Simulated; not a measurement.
# Infrared lines of NaF

Villiaumite (NaF), cubic, space group Fm3̄m (No. 225); a = 4.701 Å. The modes were computed with PBE by linear response (a plane-wave cutoff of 420 eV and 8 × 8 × 8 k-points), at the computed lattice constants. Each line is drawn with a width of 8 cm⁻¹, chosen for the plot; the lines are those of transverse modes, and the longitudinal ones of polar modes lie higher.

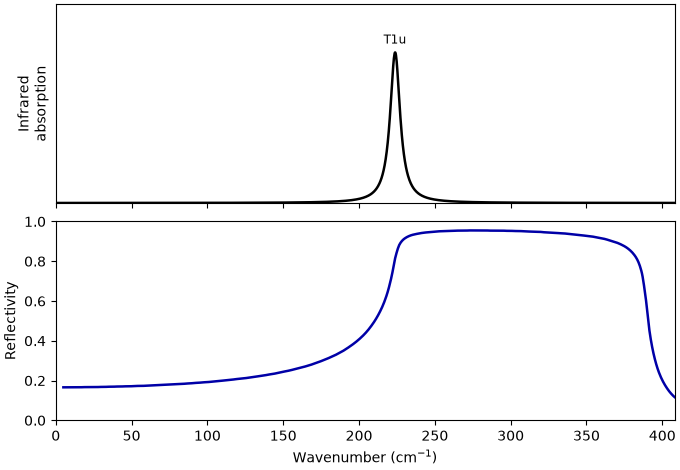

With two atoms in the primitive cell there are 3 optical modes. The two transverse ones lie at 223.8 cm⁻¹; the longitudinal one is lifted by its electric field. The vibrations raise the dielectric constant from 1.86 (electrons alone) to 5.63. By the Lyddane–Sachs–Teller relation the longitudinal partner of the single infrared mode then lies at 389 cm⁻¹. More than 80 % of the light is reflected from about 225 to 385 cm⁻¹: the reststrahlen band. The reflectivity treats each mode as an oscillator whose damping is assumed to be 2 % of its frequency.

Run time: 2.5 s on 4 threads of Arm Neoverse V1, shared host (DFPT phonons, PBE, NaF, 2 atoms, k-mesh 8×8×8, cutoff 420 eV).
